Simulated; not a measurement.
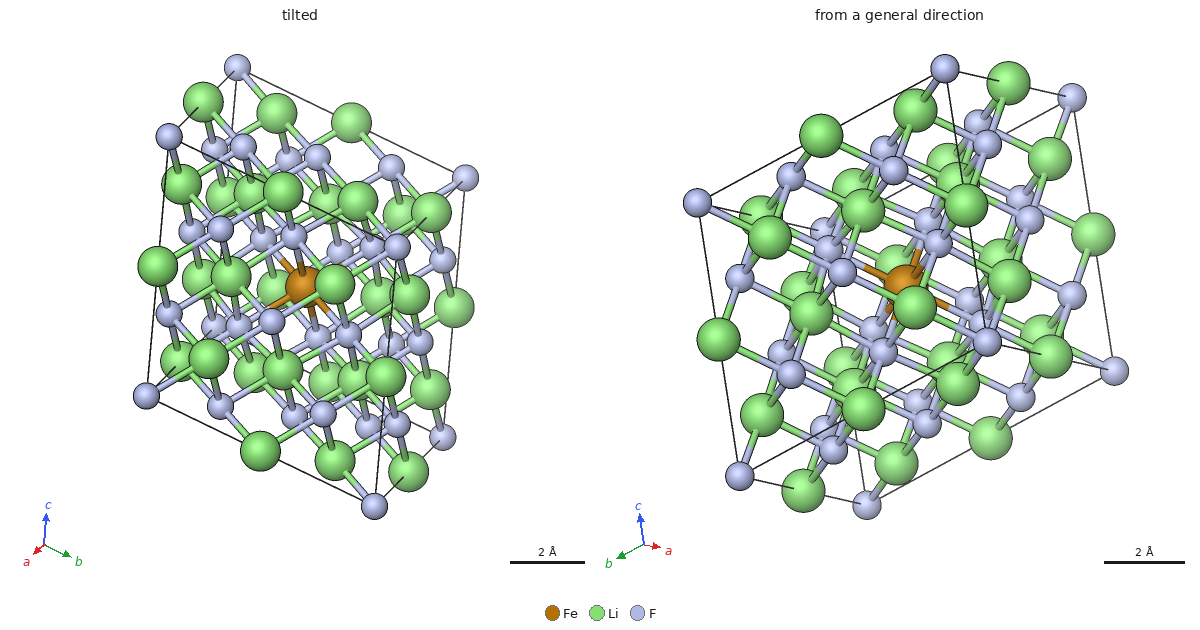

Shown here is a ball-and-stick view of the crystal, taken slightly off an axis and from a general direction. The outline marks the supercell. The host is LiF, in a cell of 32 sites, and the cell is neutral.

### Describe the defect.

Iron on a lithium site (a substitutional impurity). It is bonded to six F in an octahedral arrangement at about 2.2 Å.

Electronic-structure method: DFT PBE, scalar-relativistic, plane waves, PAW. Parameters: plane-wave cutoff 420 eV, k-grid 2×2×2, Gaussian smearing of 0.01 eV, collinear spins.

### Is the defect spin-polarised?

Yes, a net moment of 3.0 μB per cell in this solution, though bands are partly filled on the k-mesh, so it needn't be a moment of the defect.

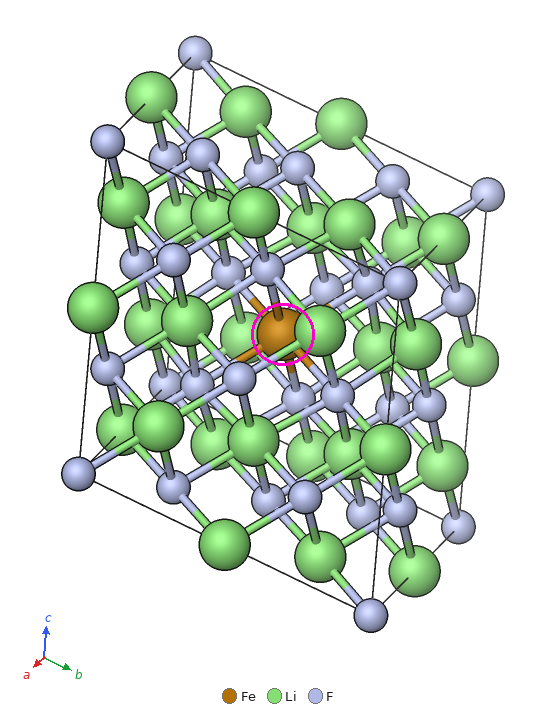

The same cell with a ring at the defect's site.

The atoms were relaxed in the host's cell with DFT PBE, scalar-relativistic, plane waves, PAW.

The PBE relaxation behind this (32 atoms in its input) took 3 s of wall time on 4 threads of AMD EPYC 9R45 (Zen 5), with a peak memory of 0.98 GiB. The machine was shared, so the time is rough. The program was a development build.
